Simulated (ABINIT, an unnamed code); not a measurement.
## Ag (Silver): heat capacity C_V against temperature, fitted and tested on a withheld row

System: Ag (Silver), 1 Ag in the cell, space group Fm-3m. Cell as run: a = 2.934, b = 2.934, c = 2.934 Å, angles 60.0, 60.0, 60.0°, 1 atoms.

Method: DFT PBE, scalar-relativistic, plane waves, PseudoDojo norm-conserving pseudopotentials (ABINIT 10.8.3). Settings shared by all rows: cutoff 37 Ha, 12×12×12 k-mesh, nonlocal form Legendre, Gaussian occupations, smearing width 0.01 Ha, 4×4×4 q-mesh, DOS mesh 19×19×19. These meshes don't fix the electron-phonon coupling of Ag (Silver): λ on the q mesh runs from 0.10 to 0.13 with the way of summing, weak coupling throughout. The base run prints -1.8 GPa, mostly the error of a finite basis; the relaxation, with a smoothed and higher cutoff, had brought the cell to rest. An error of this size shows a cutoff that is short for these files. λ is 0.13 by tetrahedra on the dense mesh and 0.14 by the unnamed code's sums without a broadening; neither is converged in the meshes. These are harmonic frequencies at zero temperature: anharmonic shifts and linewidths and thermal expansion are left out. The cutoff lies under the value recommended for these files.

Harmonic thermodynamic functions per atom, summed over the density of states scaled to three modes an atom; melting is ignored.

The table, with one value held back:

| temperature (K) | heat capacity C_V (J/mol-atom/K) |
| --- | --- |
| 0 | 0.00 |
| 50 | 13.13 |
| 100 | 20.76 |
| 200 | 23.78 |
| 300 | ? |
| 400 | 24.64 |
| 500 | 24.75 |
| 600 | 24.81 |
| 700 | 24.84 |
| 800 | 24.87 |
| 900 | 24.88 |
| 1000 | 24.90 |

Q: Fit the rows given and predict the heat capacity C_V at temperature = 300 K.

**Law.** At high temperature the harmonic heat capacity approaches 3R as C_V = 3R (1 − Θ²/20T² + b/T⁴), a parabola in 1/T², with Θ the second-moment Debye temperature. Only rows above 0.85 × 3R are used. In symbols, C_V = c0 + c1 w + c2 w², w = 10⁴/T², with heat capacity C_V in J/mol-atom/K.

**Fit.** Least squares on 8 rows gives c0 = 24.9451, c1 = -4.9497 and c2 = 1.158.

| temperature (K) | w | computed | fit | computed − fit |
| --- | --- | --- | --- | --- |
| 200 | 0.25 | 23.78 | 23.780 | 0.000 |
| 400 | 0.0625 | 24.64 | 24.640 | 0.000 |
| 500 | 0.04 | 24.75 | 24.749 | 0.001 |
| 600 | 0.027778 | 24.81 | 24.809 | 0.001 |
| 700 | 0.020408 | 24.84 | 24.845 | -0.005 |
| 800 | 0.015625 | 24.87 | 24.868 | 0.002 |
| 900 | 0.012346 | 24.88 | 24.884 | -0.004 |
| 1000 | 0.01 | 24.90 | 24.896 | 0.004 |

The intercept, 24.95, stands against 3R = 24.94 J/(mol K). From the linear term, Θ = √(−20 × 10⁴ c1 / c0) = 199 K.

**Prediction.** At temperature = 300 K, w = 0.11111, so the law predicts 24.409 J/mol-atom/K. The computed value is 24.42 J/mol-atom/K, 0.011 above the prediction (under 0.1 % of it). The row lies between fitted rows, so this is an interpolation. The miss is 3.7 times the rms residual of the fit, 0.003.

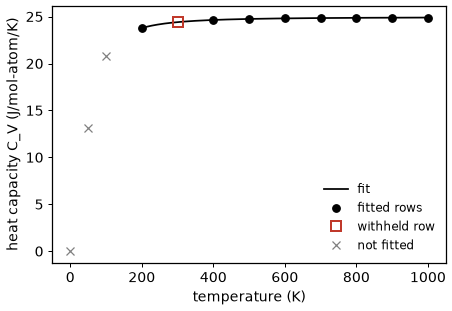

The rows, the fitted law and the withheld row.

Measured cost of this study's runs, whether or not they are used above (ABINIT, PBE, Ag, 1 atom, k-mesh 12×12×12, cutoff 37 Ha), on shared hosts:

| run | q-mesh | hardware | wall time |
| --- | --- | --- | --- |
| single point | – | 8 MPI ranks of Intel Xeon Platinum 8581C at 2.10GHz (Emerald Rapids) | 6.8 s |
| phonons by linear response | 4×4×4 | 8 MPI ranks of Intel Xeon Platinum 8581C at 2.10GHz (Emerald Rapids) | 19 min |
| phonon density of states | 4×4×4 | 1 thread of Intel Xeon Platinum 8581C at 2.10GHz (Emerald Rapids) | 0.75 s |

Each time is that of one step. Some steps read the files of earlier runs, which need not all be listed here.

[Hosts, paths, dates, database ids (printed as entryN), source tags and the programs' standing remarks are cut or masked in the printed files.]
